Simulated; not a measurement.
**C8N: geometry relaxation (part 1 of 3)**

The run: geometry relaxation of C8N (slab, 9 atoms in the cell). Method and program: DFT PBEsol, scalar-relativistic, plane waves, PAW, no spin polarisation.

The structure derives from a Materials Project entry. The input holds or restrains some coordinates. Forces given for the steps count only the free coordinates. It belongs to a series of runs on one base structure; here: N put at a bridge C-C site. Figures and captions count atoms from 1; the log counts them from 0 in places.

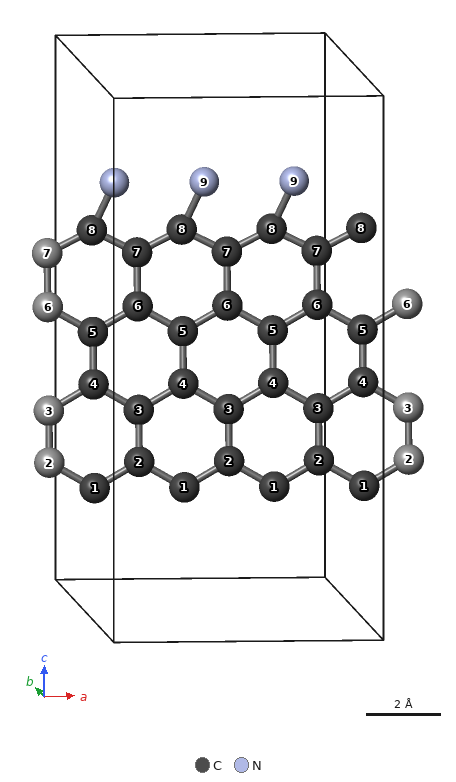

*The structure as given in the input (ball-and-stick view of the 3 repeat of the cell, with the vacuum cut short, seen slightly off an axis; neighbours outside the cell are drawn fainter; atoms are numbered from 1 in the order of the input). An atom can appear more than once, as a periodic image.*

Near neighbours in the periodic cell (some may lie outside the picture): C has 2 C at 1.42 Å; C has 3 C at 1.38 to 1.47 Å; C has 2 C at 1.38 Å and 1 N at 1.48 Å; N has 1 C at 1.48 Å.

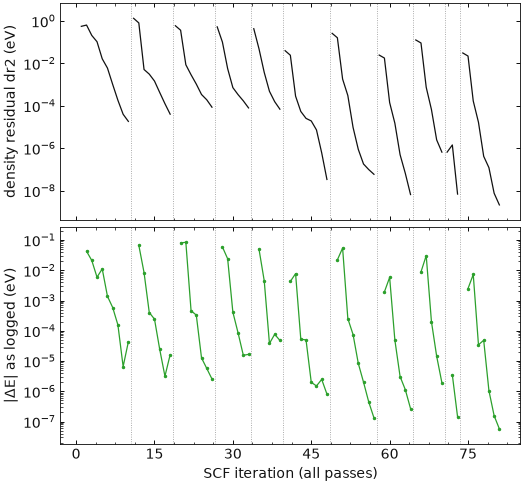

*Convergence of the self-consistent field: density residual dr2 and size of the energy change against the SCF iteration. The dotted lines part the SCF passes of the relaxation: geometry steps, rejected trials and re-solves on a re-selected basis.*

The 11 passes take 3 to 10 iterations each, 81 in all.

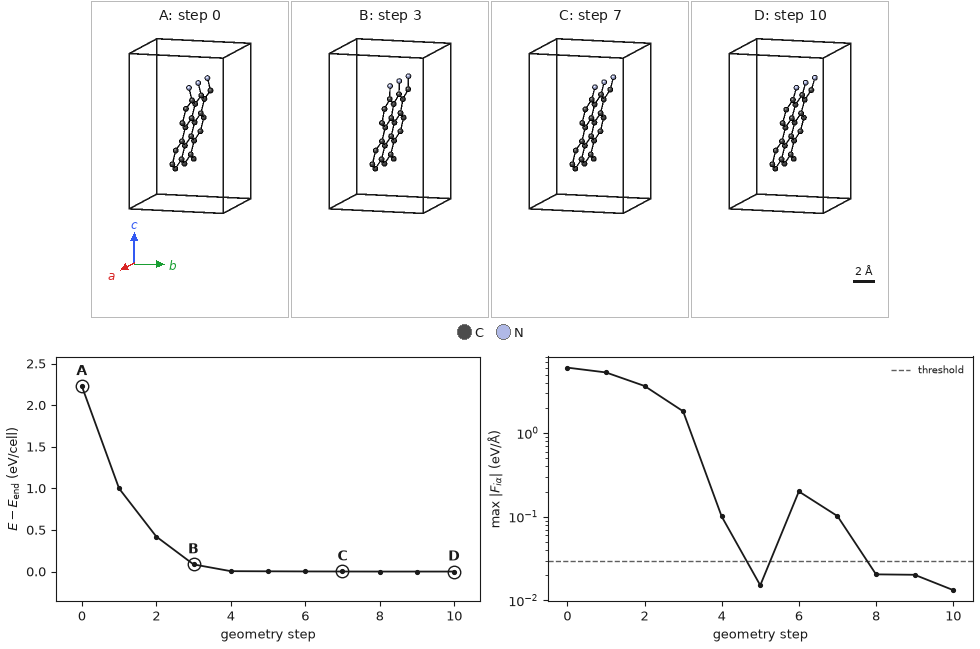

*Frames of the restrained relaxation (ball-and-stick view of the 3 repeat of the cell, with the vacuum cut short, seen slightly off an axis) above the curves, on which the letters mark them (the first geometry is step 0 here and step 1 in the log).*

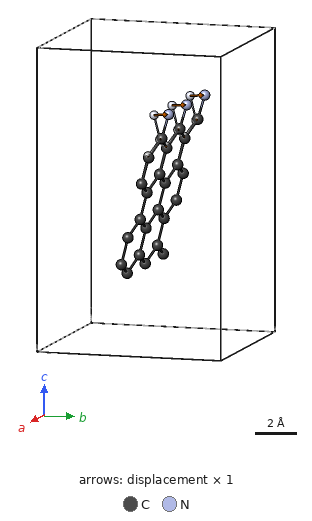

*Start (faint) and end (solid) with the displacements as orange arrows, at true length (ball-and-stick view of the 3 repeat of the cell, with the vacuum cut short, seen slightly off an axis).*

N9 moves most: 0.81 Å. Largest moves by element: N 0.81 Å, C 0.11 Å. The lattice vectors keep their values. Distances before and after: C8–N9 1.476 → 1.287 Å, C6–C7 1.472 → 1.397 Å, C7–C8 1.376 → 1.448 Å, C4–C5 1.433 → 1.415 Å. Among the angles that change: C7–C8–N9 91.0° → 121.9°, C7–C8–N9 139.6° → 121.9°, C7–C8–C7 126.6° → 116.2°. Over 10 geometry steps the energy falls by 2.229 eV per cell of the calculation. The largest force component goes from 6 to 0.013 eV/Å. (Atoms are counted from 1 in the order of the input.)

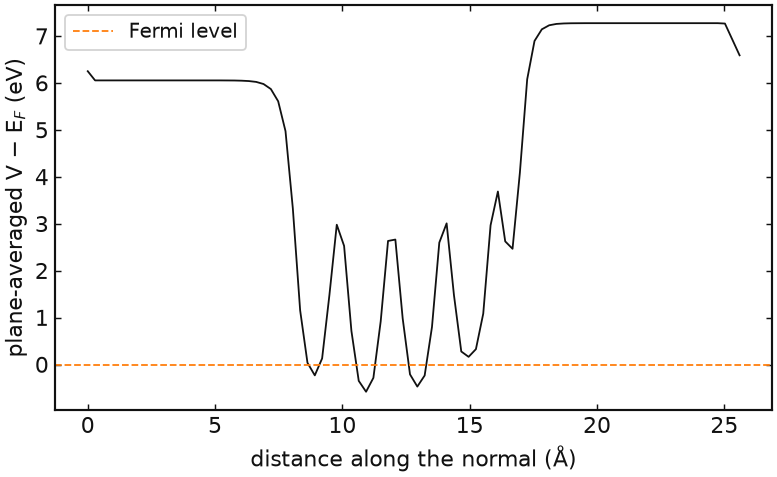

*Plane average of the electrostatic potential energy of an electron across the cell, from the Fermi level.*

The vacuum level lies 7.28 eV above the Fermi level on the upper side and 6.06 eV on the lower.

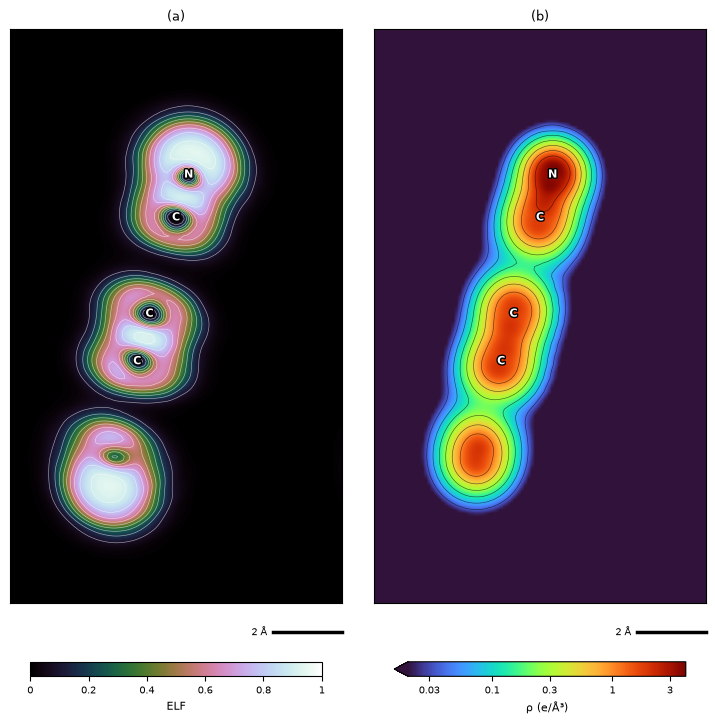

*(a) ELF; (b) valence charge density (pseudo) on the (11̄0) plane of the calculation cell, a cut from vacuum to vacuum.*

C–N (1.29 Å): the density is about 2.8 e/Å³ at the midpoint; the ELF peaks at about 0.90 between the atoms (inside overlapping PAW spheres, so only a guide) (a multiple bond by its length, whose ELF region spreads away from the axis). The density dies away to nearly zero in the vacuum. In a PAW calculation such maps are meaningful between the atoms, not at the nuclei.

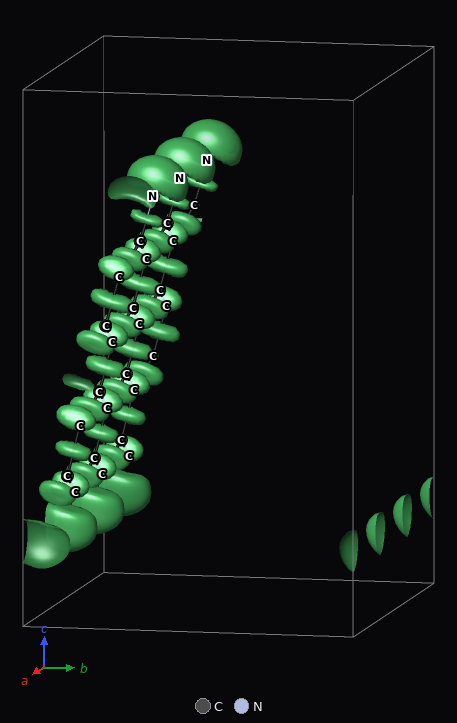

*Isosurface of the ELF at 0.85 (green), seen slightly off an axis. Only the valence region is drawn (cores and ρ < 0.01 e/Å³ removed). Sticks mark near contacts.*

Profiles from the grid: C–N (1.29 Å): the ELF peaks at about 0.90 between the atoms (inside overlapping PAW spheres, so only a guide) (a multiple bond by its length, whose ELF region spreads away from the axis).

The input and output of the run follow.

### Input file
```yaml
crystal:
  lattice:
    - [2.4588140226, 0.0, 0.0]
    - [-1.2294070113, 8.7848638378, 0.0]
    - [0.0, 0.0, 25.8863084286]
  atoms:
    - { symbol: C, position: [0.039169795, 0.0783395899, 0.3283589092] }
    - { symbol: C, position: [0.5489622436, 0.0979244873, 0.3549610354] }
    - { symbol: C, position: [0.5685471411, 0.1370942823, 0.4081652878] }
    - { symbol: C, position: [0.0783395899, 0.1566791797, 0.4347674139] }
    - { symbol: C, position: [0.0983391784, 0.1966795992, 0.4884477305] }
    - { symbol: C, position: [0.608095928, 0.2161930128, 0.5144630883] }
    - { symbol: C, position: [0.6288531669, 0.2577115765, 0.5695621447] }
    - { symbol: C, position: [0.1376153453, 0.2752363902, 0.5927073673] }
    - { symbol: "N", position: [0.3832342561, 0.2664739834, 0.6444721836] }
basis:
  ecutwfc: 420
kpoints:
  mp_grid: { grid: [12, 4, 1] }
hamiltonian:
  xc: pbesol
scf:
  occupations: { method: gaussian, width: 0.1 }
output:
  forces: true
  eigenvalues: true
  write_density: true
  write_potential: true
  elf: true
  volumetric_format: npy
relax:
  adjacent_minimum: "off"
  f_tol: 0.03
  max_steps: 70
  constraints: [{ sites: [0, 1, 2, 3] }]
efield:
  axis: 3
  dipole_correction: true
  ramp_width: 0.04
```

Launched with:
```bash
dft run input.yaml --threads 2 --pin off --max-ram 5120MiB --backend cpu --events-out ev --progress --plain --runs-dir out
```

### What the program printed
```
Engine: dft, x86_64-unknown-linux-gnu
Pseudopotentials: kind: paw
Pseudopotential: C, paw, valence charge 4, recommended cutoff 420 eV (normal), C.paw
Pseudopotential: N, paw, valence charge 5, recommended cutoff 420 eV (normal), N.paw
Functional definition: PBEsol
  exchange = pbesol_x
  correlation = pbesol_c
Crystal: 9 atoms, lattice volume = 559.153 Å³
Basis set: ecut = 420 eV, 10839 PW (Γ), exchange–correlation on 36×120×360 points (8 copies of the dense FFT grid, shifted against one another)
Bands: 28, of which v1, the nominal top of the filled ones, is band 19 counted from 1 (18 counted from 0)
Symmetry: 1 space group operations
Space group: P1 (ITA 1), of the structure as read, at distance tolerance 8.2e-5 Å
k-points: 26 of 48 (time reversal used)
Non-local potential: C, projectors of the file, l = 0: 2, l = 1: 2, l = 2: 1
Non-local potential: N, projectors of the file, l = 0: 2, l = 1: 2, l = 2: 1
PAW form: soft (Blöchl's): semilocal exchange-correlation on the pseudo side does not see the compensation charge
PAW frozen core: C, regenerated for the run's functional, and the local potential with it (the file was generated under x = pbe(κ = 0.804, μ = 0.2195149727645171), c = pbe(β = 0.06672455060314922))
PAW frozen core: N, regenerated for the run's functional, and the local potential with it (the file was generated under x = pbe(κ = 0.804, μ = 0.2195149727645171), c = pbe(β = 0.06672455060314922))
PAW one-centre angular grid: C, 110 points (default); XC on 64 Gauss nodes
PAW one-centre angular grid: N, 110 points (default); XC on 64 Gauss nodes
Initial density: superposition of atomic densities (neutral atoms: chi_scale 0, normalization atom), corrected by the library's trained network
Initial wavefunctions: pseudopotential atomic-orbital guess
Functional: x = pbesol(κ = 0.804, μ = 0.12345679012345678), c = pbesol(β = 0.046)
SCF iter   1: F=—  HF=-2343.520013 eV  |F-HF|=—  |Δ(HF+E_count)|=         —  Δρ=8.61e-3  dr2=5.53e-1  ethr=1.77e-3  p=0.006 e·Å  D=1.91e-3 V/Å  ΔV_dip=-0.05 eV  dr2_dipole=1.24e-1  V_vac-E_F(+/−)=6.58/6.63 eV  ⟨swp⟩=9.8  Hψ=4817  notcnv=0  defer=43
efield: sawtooth ramp at fractional position 0.9664 (placed from the atoms, in the widest stretch of the axis that holds none; the zero of the levels goes with the place), width 0.0400; the density the first Hamiltonian is built on has a dipole p = 0.006 e·Å; the dipole correction subtracts the counter field D = 1.91e-3 V/Å, which shifts the + side's vacuum level by -0.05 eV against the − side's; the planar-averaged density in the ramp window peaks in size at 1.4e-5 e/Å³
preconditioner: auto → LDOS  [metal: Δε(μ)=0.060 eV  Ē_g=13.168 eV  σ=0.100 eV  W_gap=0.31  n_scr=58 (ndim 8)  ℏωp=9.6 eV  f_vac=0.782  D(μ)=6.14/eV (n_scr^D=32)  β→1.0]
SCF iter   2: F=—  HF=-2343.477492 eV  |F-HF|=—  |Δ(HF+E_count)|=   4.25e-2  Δρ=6.48e-3  dr2=6.35e-1  ethr=1.49e-3  p=-0.082 e·Å  D=-2.65e-2 V/Å  ΔV_dip=0.69 eV  dr2_dipole=9.86e-2  V_vac-E_F(+/−)=6.98/6.29 eV  ⟨swp⟩=3.1  Hψ=1329  notcnv=0  defer=108
SCF iter   3: F=—  HF=-2343.456423 eV  |F-HF|=—  |Δ(HF+E_count)|=   2.11e-2  Δρ=4.08e-3  dr2=2.06e-1  ethr=1.49e-3  p=-0.089 e·Å  D=-2.87e-2 V/Å  ΔV_dip=0.74 eV  dr2_dipole=1.66e-2  V_vac-E_F(+/−)=6.96/6.22 eV  ⟨swp⟩=1.7  Hψ=664  notcnv=0  defer=108
SCF iter   4: F=—  HF=-2343.450515 eV  |F-HF|=—  |Δ(HF+E_count)|=   5.91e-3  Δρ=3.10e-3  dr2=1.04e-1  ethr=5.58e-4  p=-0.120 e·Å  D=-3.89e-2 V/Å  ΔV_dip=1.01 eV  dr2_dipole=4.37e-3  V_vac-E_F(+/−)=7.05/6.04 eV  ⟨swp⟩=1.6  Hψ=661  notcnv=0  defer=108
SCF iter   5: F=—  HF=-2343.439423 eV  |F-HF|=—  |Δ(HF+E_count)|=   1.11e-2  Δρ=1.20e-3  dr2=1.63e-2  ethr=2.82e-4  p=-0.140 e·Å  D=-4.54e-2 V/Å  ΔV_dip=1.17 eV  dr2_dipole=9.05e-5  V_vac-E_F(+/−)=7.09/5.91 eV  ⟨swp⟩=2.0  Hψ=948  notcnv=0  defer=108
SCF iter   6: F=—  HF=-2343.438039 eV  |F-HF|=—  |Δ(HF+E_count)|=   1.38e-3  Δρ=7.82e-4  dr2=5.96e-3  ethr=4.41e-5  p=-0.136 e·Å  D=-4.40e-2 V/Å  ΔV_dip=1.14 eV  dr2_dipole=4.32e-5  V_vac-E_F(+/−)=7.06/5.92 eV  ⟨swp⟩=2.6  Hψ=1406  notcnv=0  defer=106
SCF iter   7: F=—  HF=-2343.437452 eV  |F-HF|=—  |Δ(HF+E_count)|=   5.88e-4  Δρ=2.45e-4  dr2=1.01e-3  ethr=1.61e-5  p=-0.129 e·Å  D=-4.16e-2 V/Å  ΔV_dip=1.08 eV  dr2_dipole=3.04e-4  V_vac-E_F(+/−)=7.05/5.97 eV  ⟨swp⟩=2.6  Hψ=1039  notcnv=0  defer=106
SCF iter   8: F=—  HF=-2343.437607 eV  |F-HF|=—  |Δ(HF+E_count)|=   1.56e-4  Δρ=1.39e-4  dr2=1.81e-4  ethr=2.72e-6  p=-0.124 e·Å  D=-4.01e-2 V/Å  ΔV_dip=1.04 eV  dr2_dipole=4.70e-6  V_vac-E_F(+/−)=7.04/6.00 eV  ⟨swp⟩=2.7  Hψ=1086  notcnv=0  defer=106
SCF iter   9: F=—  HF=-2343.437601 eV  |F-HF|=—  |Δ(HF+E_count)|=   6.56e-6  Δρ=7.02e-5  dr2=3.97e-5  ethr=4.88e-7  p=-0.120 e·Å  D=-3.89e-2 V/Å  ΔV_dip=1.01 eV  dr2_dipole=5.32e-6  V_vac-E_F(+/−)=7.04/6.04 eV  ⟨swp⟩=2.5  Hψ=1081  notcnv=0  defer=106
SCF iter  10: F=-2343.437634 eV  HF=-2343.437644 eV  |F-HF|=1.04e-5  |Δ(HF+E_count)|=   4.33e-5  Δρ=3.90e-5  dr2=1.83e-5  ethr=6.08e-8  p=-0.120 e·Å  D=-3.87e-2 V/Å  ΔV_dip=1.00 eV  dr2_dipole=3.20e-6  V_vac-E_F(+/−)=7.04/6.04 eV  ⟨swp⟩=27.2  Hψ=8363  notcnv=0
SCF 1 converged in 10 iterations: F = -2343.437634 eV  dr2 = 1.83e-5
  Residual-converged pass: ⟨swp⟩=1.0  Hψ=832  notcnv=0  max |occ|·‖R‖ = 7.0e-9 eV (tolerance 1.0e-8 eV)  dr2=1.83e-5  dr2_onsite=2.31e-7  max |Δocc| = 3.8e-10
  greatest PAW one-centre occupation: 0.842 electrons in one spin orbital (limit 2), on the N atom at site 8 (counted from 0), in its partial waves of l = 0
```

The PBEsol relaxation behind this (9 atoms in its input) needed 2.2 min on 2 threads of Intel Xeon 6975P-C (Granite Rapids), with a peak memory of 0.91 GiB. The host was shared with other jobs. The program was a development build.
